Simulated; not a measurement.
## Mg12H3CO12F: geometry relaxation (part 1 of 3)

The run: geometry relaxation of Mg12H3CO12F (slab, 29 atoms in the cell). Method and program: DFT PBE, scalar-relativistic, plane waves, PAW, no spin polarisation.

The structure derives from an entry of the Crystallography Open Database. The input holds or restrains some coordinates. Forces given for the steps count only the free coordinates. It belongs to a series of runs on one base structure; here: 1 CH3F a cell, flat, over a bridge Mg-Mg site. Figures and captions count atoms from 1; the log counts them from 0 in places.

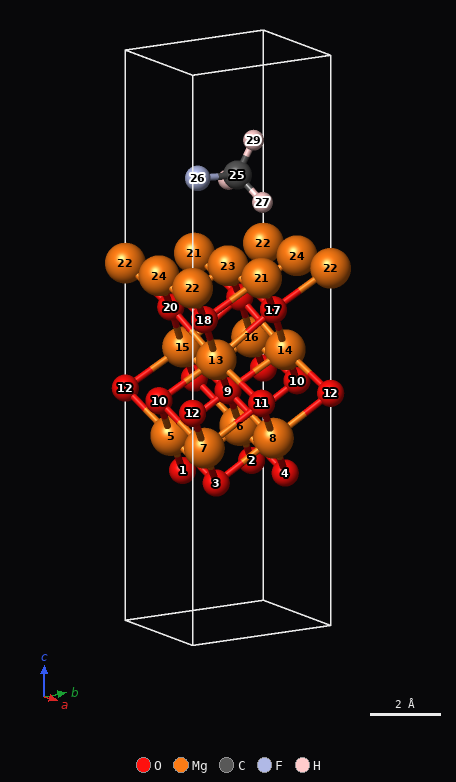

The structure as given in the input (ball-and-stick view of the cell of the calculation, with the vacuum cut short, seen slightly off an axis; atoms are numbered from 1 in the order of the input). An atom can appear more than once, as a periodic image.

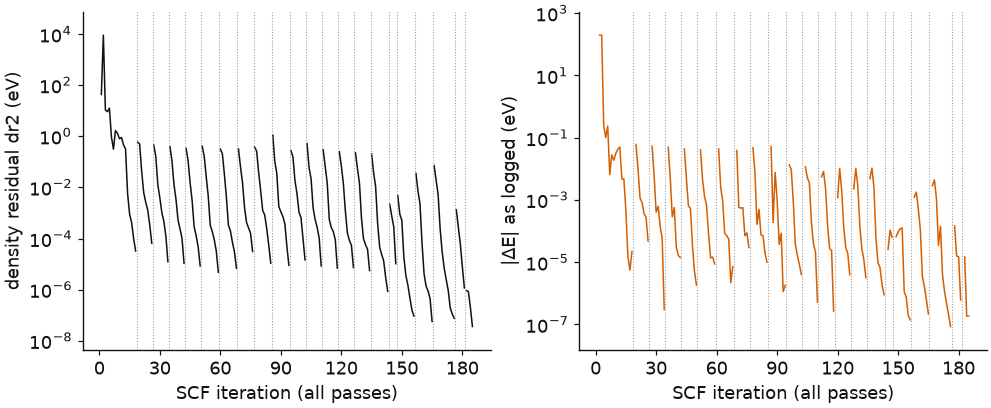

Convergence of the self-consistent field: density residual dr2 and size of the energy change against the SCF iteration. The dotted lines part the SCF passes of the relaxation: geometry steps, rejected trials and re-solves on a re-selected basis. The 22 passes take 4 to 18 iterations each, 185 in all.

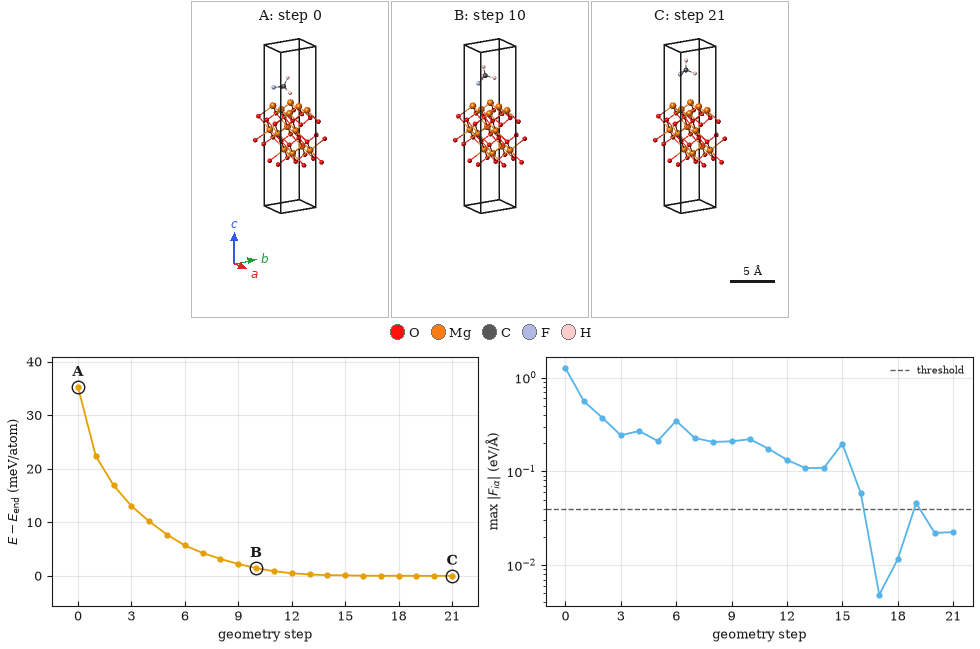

Frames of the restrained relaxation (ball-and-stick view of the cell of the calculation, with the vacuum cut short (origin shifted), with bonded neighbours outside it, seen slightly off an axis) above the curves, on which the letters mark them (the first geometry is step 0 here and step 1 in the log).

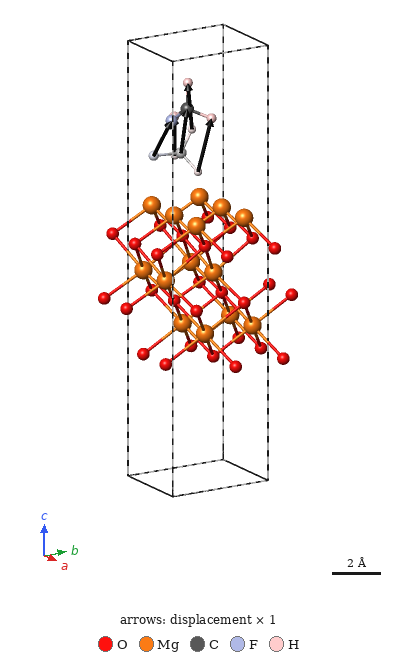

Start (faint) and end (solid) with the displacements as black arrows, at true length (ball-and-stick view of the cell of the calculation, with the vacuum cut short (origin shifted), with bonded neighbours outside it, seen slightly off an axis). Over 21 geometry steps the energy falls by 35.3 meV per atom. The largest force component goes from 1.3 to 0.022 eV/Å. The atom that moves furthest is H27 (2.34 Å). Largest moves by element: H 2.34 Å, C 1.96 Å, F 1.90 Å. Mg and O stay in place. The cell stays as it was. Distances before and after: C25–F26 1.382 → 1.402 Å, C25–H27 1.109 → 1.099 Å. (Atoms are counted from 1 in the order of the input.)

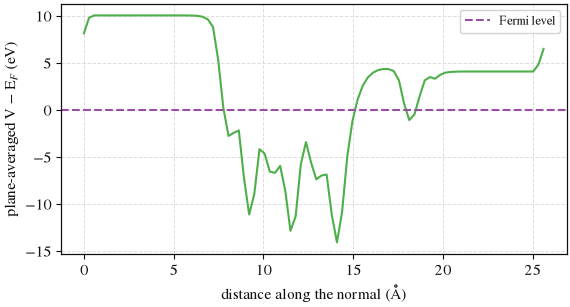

Plane average of the electrostatic potential energy of an electron across the cell, from the Fermi level. The vacuum level lies 4.07 eV above the Fermi level on the upper side and 10.03 eV on the lower.

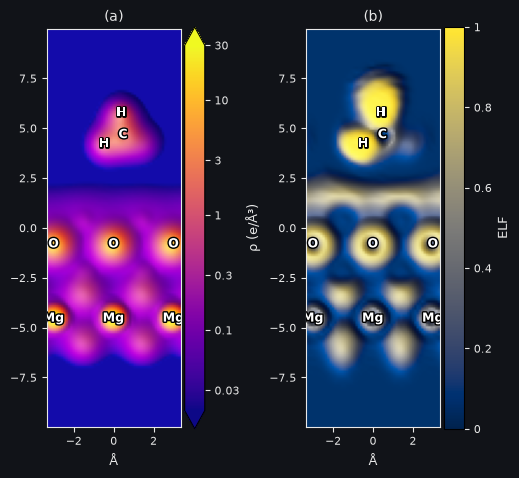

(a) valence electron density; (b) ELF on the (010) plane of the calculation cell, a cut from vacuum to vacuum. Atoms in the plane: Mg, O, C and H. The density dies away to nearly zero in the vacuum. In a PAW calculation such maps are meaningful between the atoms, not at the nuclei.

The input and output of the run follow.

Input file:
```yaml
crystal:
  lattice:
    - [6.0158464379, 0.0, 0.0]
    - [-3.007923219, 5.2098758405, 0.0]
    - [0.0, 0.0, 25.8928975599]
  atoms:
    - { symbol: O, position: [0.1666666667, 0.3333333333, 0.308965035] }
    - { symbol: O, position: [0.1666666667, 0.8333333333, 0.308965035] }
    - { symbol: O, position: [0.6666666667, 0.3333333333, 0.308965035] }
    - { symbol: O, position: [0.6666666667, 0.8333333333, 0.308965035] }
    - { symbol: Mg, position: [0.3333333333, 0.1666666667, 0.3563903766] }
    - { symbol: Mg, position: [0.3333333333, 0.6666666667, 0.3563903766] }
    - { symbol: Mg, position: [0.8333333333, 0.1666666667, 0.3563903766] }
    - { symbol: Mg, position: [0.8333333333, 0.6666666667, 0.3563903766] }
    - { symbol: O, position: [0.5, 0.5, 0.4038157182] }
    - { symbol: O, position: [0.5, 0.0, 0.4038157182] }
    - { symbol: O, position: [0.0, 0.5, 0.4038157182] }
    - { symbol: O, position: [0.0, 0.0, 0.4038157182] }
    - { symbol: Mg, position: [0.6666666667, 0.3333333333, 0.4469709223] }
    - { symbol: Mg, position: [0.6666666667, 0.8333333333, 0.4469709223] }
    - { symbol: Mg, position: [0.1666666667, 0.3333333333, 0.4469709223] }
    - { symbol: Mg, position: [0.1666666667, 0.8333333333, 0.4469709223] }
    - { symbol: O, position: [0.8333333333, 0.6666666667, 0.5001460691] }
    - { symbol: O, position: [0.8333333333, 0.1666666667, 0.5001460691] }
    - { symbol: O, position: [0.3333333333, 0.6666666667, 0.5001460691] }
    - { symbol: O, position: [0.3333333333, 0.1666666667, 0.5001460691] }
    - { symbol: Mg, position: [0.0, 0.5, 0.54369412] }
    - { symbol: Mg, position: [0.0, 0.0, 0.54369412] }
    - { symbol: Mg, position: [0.5, 0.5, 0.54369412] }
    - { symbol: Mg, position: [0.5, 0.0, 0.54369412] }
    - { symbol: C, position: [0.3457061987, 0.6439600662, 0.6377160423] }
    - { symbol: F, position: [0.2792323809, 0.3884027802, 0.6377160423] }
    - { symbol: H, position: [0.5, 0.75, 0.6089629837] }
    - { symbol: H, position: [0.1754382695, 0.6604996345, 0.6275240582] }
    - { symbol: H, position: [0.4150484293, 0.7265691354, 0.676664947] }
basis:
  ecutwfc: 420
kpoints:
  mp_grid: { grid: [3, 3, 1] }
hamiltonian:
  xc: pbe
scf:
  occupations: { method: gaussian, width: 0.05 }
output:
  forces: true
  eigenvalues: true
  write_density: true
  write_potential: true
  elf: true
  volumetric_format: npy
relax:
  adjacent_minimum: "off"
  f_tol: 0.04
  max_steps: 100
  constraints: [{ sites: [0, 1, 2, 3, 4, 5, 6, 7, 8, 9, 10, 11] }]
efield:
  axis: 3
  dipole_correction: true
  ramp_width: 0.04
```

Run as:
```bash
dft run input.yaml --threads 4 --pin off --max-ram 10240MiB --backend cpu --events-out ev --progress --plain --runs-dir out
```

Output:
```
Engine: dft, x86_64-unknown-linux-gnu
Pseudopotentials: kind: paw
Pseudopotential: O, paw, valence charge 6, recommended cutoff 420 eV (normal), O.paw
Pseudopotential: Mg, paw, valence charge 10, recommended cutoff 420 eV (normal), Mg.paw
Pseudopotential: C, paw, valence charge 4, recommended cutoff 420 eV (normal), C.paw
Pseudopotential: F, paw, valence charge 7, recommended cutoff 420 eV (normal), F.paw
Pseudopotential: H, paw, valence charge 1, recommended cutoff 420 eV (normal), H.paw
Functional definition: PBE
  parameter kappa = 0.804
  parameter beta = 0.06672455060314922
  exchange = pbe_x(kappa = kappa, mu = beta*pi^2/3)
  correlation = pbe_c(beta = beta)
Crystal: 29 atoms, lattice volume = 811.530 Å³
Basis set: ecut = 420 eV, 15801 PW (Γ), exchange–correlation on 90×90×360 points (8 copies of the dense FFT grid, shifted against one another)
Bands: 132, of which v1, the nominal top of the filled ones, is band 103 counted from 1 (102 counted from 0)
Symmetry: 1 space group operations
Space group: P1 (ITA 1), of the structure as read, at distance tolerance 9.3e-5 Å
k-points: 5 of 9 (time reversal used)
Non-local potential: O, projectors of the file, l = 0: 2, l = 1: 2, l = 2: 1
Non-local potential: Mg, projectors of the file, l = 0: 3, l = 1: 2, l = 2: 1
Non-local potential: C, projectors of the file, l = 0: 2, l = 1: 2, l = 2: 1
Non-local potential: F, projectors of the file, l = 0: 2, l = 1: 2, l = 2: 1
Non-local potential: H, projectors of the file, l = 0: 2, l = 1: 1
PAW form: soft (Blöchl's): semilocal exchange-correlation on the pseudo side does not see the compensation charge
PAW one-centre angular grid: O, 110 points (default); XC on 64 Gauss nodes
PAW one-centre angular grid: Mg, 110 points (default); XC on 64 Gauss nodes
PAW one-centre angular grid: C, 110 points (default); XC on 64 Gauss nodes
PAW one-centre angular grid: F, 110 points (default); XC on 64 Gauss nodes
PAW one-centre angular grid: H, 110 points (default); XC on 64 Gauss nodes
Initial density: superposition of atomic densities (neutral atoms: chi_scale 0, normalization atom), corrected by the library's trained network
Initial wavefunctions: pseudopotential atomic-orbital guess
Functional: x = pbe(κ = 0.804, μ = 0.2195149727645171), c = pbe(β = 0.06672455060314922)
SCF iter   1: F=—  HF=-31015.403521 eV  |F-HF|=—  |Δ(HF+E_count)|=         —  Δρ=2.02e-2  dr2=4.31e1  ethr=1.77e-3  p=0.783 e·Å  D=1.75e-1 V/Å  ΔV_dip=-4.52 eV  dr2_dipole=1.86e1  V_vac-E_F(+/−)=5.04/9.56 eV  ⟨swp⟩=9.0  Hψ=3292  notcnv=0  defer=92
efield: sawtooth ramp at fractional position 0.9728 (placed from the atoms, in the widest stretch of the axis that holds none; the zero of the levels goes with the place), width 0.0400; the density the first Hamiltonian is built on has a dipole p = 0.783 e·Å; the dipole correction subtracts the counter field D = 1.75e-1 V/Å, which shifts the + side's vacuum level by -4.52 eV against the − side's; the planar-averaged density in the ramp window peaks in size at 1.5e-5 e/Å³
preconditioner: auto → LDOS  [insulator: Δε(μ)=0.248 eV  Ē_g=13.071 eV  σ=0.050 eV  W_gap=0.83  n_scr=136 (ndim 8)  ℏωp=13.5 eV  f_vac=0.603  D(μ)=9.42/eV (n_scr^D=52)  ε∞_Penn≈2.1  β→1.0]
SCF iter   2: F=—  HF=-31213.058398 eV  |F-HF|=—  |Δ(HF+E_count)|=    1.98e2  Δρ=2.28e-1  dr2=9.04e3  ethr=1.77e-3  p=3.648 e·Å  D=8.13e-1 V/Å  ΔV_dip=-21.06 eV  dr2_dipole=8.26e3  V_vac-E_F(+/−)=-4.40/16.66 eV  ⟨swp⟩=8.8  Hψ=1846  notcnv=0  defer=104  recentre
SCF iter   3: F=—  HF=-31014.633747 eV  |F-HF|=—  |Δ(HF+E_count)|=    1.98e2  Δρ=7.79e-3  dr2=1.06e1  ethr=1.77e-3  p=0.855 e·Å  D=1.91e-1 V/Å  ΔV_dip=-4.94 eV  dr2_dipole=4.98e0  V_vac-E_F(+/−)=4.72/9.66 eV  ⟨swp⟩=4.8  Hψ=1607  notcnv=0  defer=106
SCF iter   4: F=—  HF=-31014.386469 eV  |F-HF|=—  |Δ(HF+E_count)|=   2.47e-1  Δρ=7.31e-3  dr2=9.16e0  ethr=1.77e-3  p=0.724 e·Å  D=1.61e-1 V/Å  ΔV_dip=-4.18 eV  dr2_dipole=4.83e0  V_vac-E_F(+/−)=5.53/9.71 eV  ⟨swp⟩=2.4  Hψ=772  notcnv=0  defer=105
SCF iter   5: F=—  HF=-31014.486968 eV  |F-HF|=—  |Δ(HF+E_count)|=   1.00e-1  Δρ=1.58e-2  dr2=1.26e1  ethr=1.77e-3  p=0.701 e·Å  D=1.56e-1 V/Å  ΔV_dip=-4.05 eV  dr2_dipole=3.04e0  V_vac-E_F(+/−)=5.77/9.83 eV  ⟨swp⟩=2.2  Hψ=772  notcnv=0  defer=103
SCF iter   6: F=—  HF=-31014.253973 eV  |F-HF|=—  |Δ(HF+E_count)|=   2.33e-1  Δρ=5.60e-3  dr2=9.40e-1  ethr=1.77e-3  p=0.660 e·Å  D=1.47e-1 V/Å  ΔV_dip=-3.81 eV  dr2_dipole=5.04e-3  V_vac-E_F(+/−)=6.06/9.88 eV  ⟨swp⟩=1.6  Hψ=605  notcnv=0  defer=103
SCF iter   7: F=—  HF=-31014.247484 eV  |F-HF|=—  |Δ(HF+E_count)|=   6.49e-3  Δρ=2.71e-3  dr2=3.13e-1  ethr=4.56e-4  p=0.612 e·Å  D=1.36e-1 V/Å  ΔV_dip=-3.53 eV  dr2_dipole=1.65e-1  V_vac-E_F(+/−)=6.40/9.94 eV  ⟨swp⟩=2.8  Hψ=891  notcnv=0  defer=98
SCF iter   8: F=—  HF=-31014.219478 eV  |F-HF|=—  |Δ(HF+E_count)|=   2.80e-2  Δρ=3.65e-3  dr2=1.66e0  ethr=1.52e-4  p=0.660 e·Å  D=1.47e-1 V/Å  ΔV_dip=-3.81 eV  dr2_dipole=1.22e0  V_vac-E_F(+/−)=6.14/9.97 eV  ⟨swp⟩=3.2  Hψ=798  notcnv=0  defer=98  recentre
SCF iter   9: F=—  HF=-31014.200776 eV  |F-HF|=—  |Δ(HF+E_count)|=   1.87e-2  Δρ=4.84e-3  dr2=1.30e0  ethr=1.52e-4  p=0.688 e·Å  D=1.53e-1 V/Å  ΔV_dip=-3.97 eV  dr2_dipole=9.21e-2  V_vac-E_F(+/−)=6.03/10.01 eV  ⟨swp⟩=2.0  Hψ=646  notcnv=0  defer=98
SCF iter  10: F=—  HF=-31014.169964 eV  |F-HF|=—  |Δ(HF+E_count)|=   3.08e-2  Δρ=2.63e-3  dr2=7.98e-1  ethr=1.52e-4  p=0.730 e·Å  D=1.63e-1 V/Å  ΔV_dip=-4.22 eV  dr2_dipole=6.59e-1  V_vac-E_F(+/−)=5.78/10.00 eV  ⟨swp⟩=2.2  Hψ=823  notcnv=0  defer=98
SCF iter  11: F=—  HF=-31014.127191 eV  |F-HF|=—  |Δ(HF+E_count)|=   4.28e-2  Δρ=3.22e-3  dr2=8.98e-1  ethr=1.52e-4  p=0.849 e·Å  D=1.89e-1 V/Å  ΔV_dip=-4.90 eV  dr2_dipole=6.24e-1  V_vac-E_F(+/−)=5.11/10.02 eV  ⟨swp⟩=4.2  Hψ=626  notcnv=0  defer=98
SCF iter  12: F=—  HF=-31014.077220 eV  |F-HF|=—  |Δ(HF+E_count)|=   5.00e-2  Δρ=2.63e-3  dr2=4.56e-1  ethr=1.52e-4  p=1.138 e·Å  D=2.54e-1 V/Å  ΔV_dip=-6.57 eV  dr2_dipole=1.31e-1  V_vac-E_F(+/−)=3.47/10.04 eV  ⟨swp⟩=4.4  Hψ=1148  notcnv=0  defer=109
SCF iter  13: F=—  HF=-31014.072523 eV  |F-HF|=—  |Δ(HF+E_count)|=   4.70e-3  Δρ=2.11e-3  dr2=3.18e-1  ethr=1.52e-4  p=1.174 e·Å  D=2.62e-1 V/Å  ΔV_dip=-6.78 eV  dr2_dipole=1.03e-1  V_vac-E_F(+/−)=3.27/10.05 eV  ⟨swp⟩=2.6  Hψ=612  notcnv=0  defer=106
SCF iter  14: F=—  HF=-31014.067845 eV  |F-HF|=—  |Δ(HF+E_count)|=   4.68e-3  Δρ=5.18e-4  dr2=5.94e-3  ethr=1.52e-4  p=1.198 e·Å  D=2.67e-1 V/Å  ΔV_dip=-6.92 eV  dr2_dipole=7.08e-4  V_vac-E_F(+/−)=3.12/10.04 eV  ⟨swp⟩=2.2  Hψ=573  notcnv=0  defer=106
SCF iter  15: F=—  HF=-31014.067399 eV  |F-HF|=—  |Δ(HF+E_count)|=   4.46e-4  Δρ=2.28e-4  dr2=9.05e-4  ethr=2.88e-6  p=1.206 e·Å  D=2.69e-1 V/Å  ΔV_dip=-6.97 eV  dr2_dipole=9.19e-5  V_vac-E_F(+/−)=3.07/10.04 eV  ⟨swp⟩=2.4  Hψ=958  notcnv=0  defer=108
SCF iter  16: F=—  HF=-31014.067414 eV  |F-HF|=—  |Δ(HF+E_count)|=   1.50e-5  Δρ=1.61e-4  dr2=4.21e-4  ethr=4.39e-7  p=1.208 e·Å  D=2.69e-1 V/Å  ΔV_dip=-6.97 eV  dr2_dipole=7.03e-5  V_vac-E_F(+/−)=3.06/10.04 eV  ⟨swp⟩=2.0  Hψ=805  notcnv=0  defer=108
SCF iter  17: F=—  HF=-31014.067408 eV  |F-HF|=—  |Δ(HF+E_count)|=   5.52e-6  Δρ=9.97e-5  dr2=1.02e-4  ethr=2.04e-7  p=1.208 e·Å  D=2.69e-1 V/Å  ΔV_dip=-6.98 eV  dr2_dipole=9.06e-6  V_vac-E_F(+/−)=3.06/10.04 eV  ⟨swp⟩=2.0  Hψ=619  notcnv=0  defer=108
SCF iter  18: F=-31014.067422 eV  HF=-31014.067430 eV  |F-HF|=7.97e-6  |Δ(HF+E_count)|=   2.18e-5  Δρ=6.82e-5  dr2=3.25e-5  ethr=1.94e-8  p=1.208 e·Å  D=2.69e-1 V/Å  ΔV_dip=-6.98 eV  dr2_dipole=2.77e-6  V_vac-E_F(+/−)=3.06/10.04 eV  ⟨swp⟩=29.2  Hψ=8386  notcnv=0
SCF 1 converged in 18 iterations: F = -31014.067422 eV  dr2 = 3.25e-5
  greatest PAW one-centre occupation: 1.000 electrons in one spin orbital (limit 2), on the Mg atom at site 12 (counted from 0), in its partial waves of l = 0
relax step   1: F+E_penalty+E_count = -31014.06742202 eV  Δ(F+E_penalty+E_count) = +0.000e0 eV  max|allowed force component| = 1.264e0 eV/Å  Δτ_max = 0.0000 Å  (18 SCF iters, dr2 threshold 4.00e-5 eV, accepted)
Initial density: handed on by an earlier stage of this run
Initial wavefunctions: those handed on with the density
iter 1 solved again at ethr=2.78e-4 eV; its pass at ethr=3.10e-3 eV (dr2=5.72e-1 eV) is discarded
```

Run time: the PBE relaxation behind this (29 atoms in its input) took 4.2 min of wall time on 4 threads of Intel Xeon 6975P-C (Granite Rapids), with a peak memory of 2.5 GiB. The host was shared, so the time is rough. The program was a development build.
